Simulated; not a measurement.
## Electronic structure of GaAs in real space

```yaml
crystal:
  lattice:
    - [5.60338, 0.00000, 0.00000]
    - [0.00000, 0.00000, -5.60338]
    - [0.00000, 5.60338, 0.00000]
  atoms:
    - { symbol: Ga, position: [0.50000, 0.50000, 0.00000] }
    - { symbol: Ga, position: [0.00000, 0.50000, 0.50000] }
    - { symbol: Ga, position: [0.00000, 0.00000, 0.00000] }
    - { symbol: Ga, position: [0.50000, 0.00000, 0.50000] }
    - { symbol: As, position: [0.75000, 0.75000, 0.25000] }
    - { symbol: As, position: [0.25000, 0.75000, 0.75000] }
    - { symbol: As, position: [0.25000, 0.25000, 0.25000] }
    - { symbol: As, position: [0.75000, 0.25000, 0.75000] }
```

Space group F-43m; a structure from a database of computed crystals, not necessarily the ambient phase.

Method: DFT LDA, scalar-relativistic, plane waves, PAW.

Core electrons are frozen (PAW), and the valence fields are smoothed inside the atomic spheres.

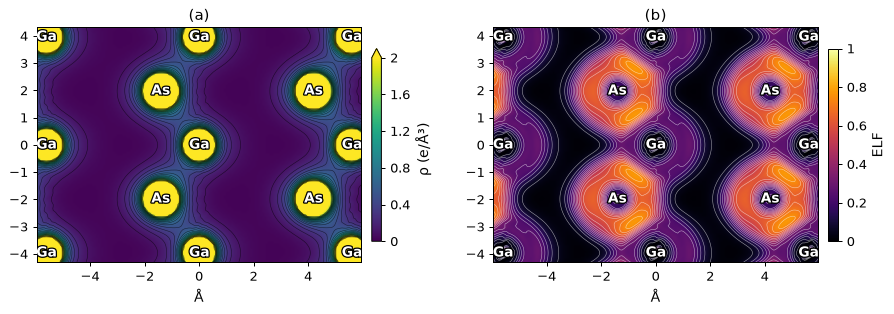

Figure 1. (a) valence electron density; (b) ELF on the (110) plane of the conventional cell.

> Interpret the plot.

- Atoms in the plane: Ga and As.
- Ga–As (2.43 Å): ρ at the midpoint is about 0.51 e/Å³; the ELF peaks at about 0.75 between the atoms; a covalent bond.
- Between the atoms the lowest density in this plane is 0.02 e/Å³.
- The features right at Ga lie inside the PAW spheres, where the map follows smoothed inner orbitals and isn't to be read closely.

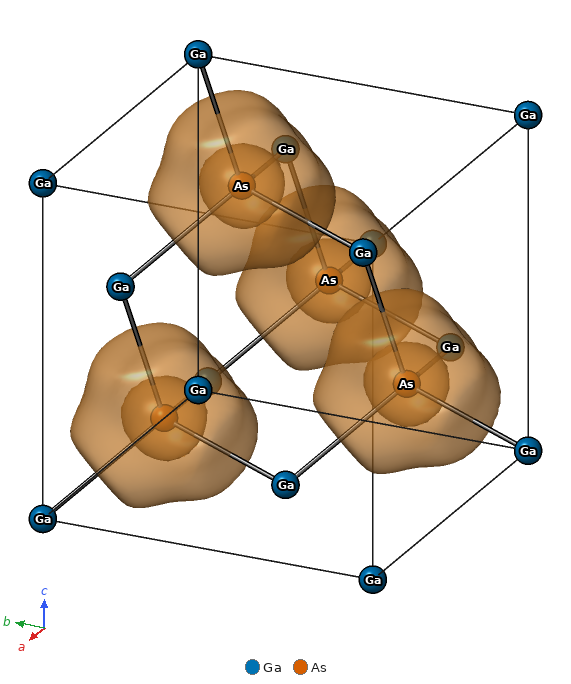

Figure 2. Isosurface of the electron localisation function at 0.55 (orange), seen at an oblique angle. Only the valence region is drawn (cores and ρ < 0.01 e/Å³ removed). Sticks mark near contacts.

> Identify the bonds, lone pairs and shells in this picture.

At this value the surface marks out four regions on As in which the atom's valence shell and bonds are merged, counted in one cell of 8 atoms. Any copies at cell faces, edges or corners count once.

> Metal or insulator at this level of theory?

It is gapped, with a Kohn–Sham gap of 0.49 eV on the k-point mesh, an upper bound to the gap of this method.

Cost: the LDA cell relaxation behind this (2 atoms in its input) took 3.9 s (wall time) on 4 threads of Intel Xeon at 2.1 GHz (Emerald Rapids), with a peak memory of 0.44 GiB. Command: `dft run input.yaml --threads 4 --pin off --max-ram 8192MiB --backend cpu --events-out ev --progress --plain --runs-dir out`. The host was shared with other jobs. The program was a development build.
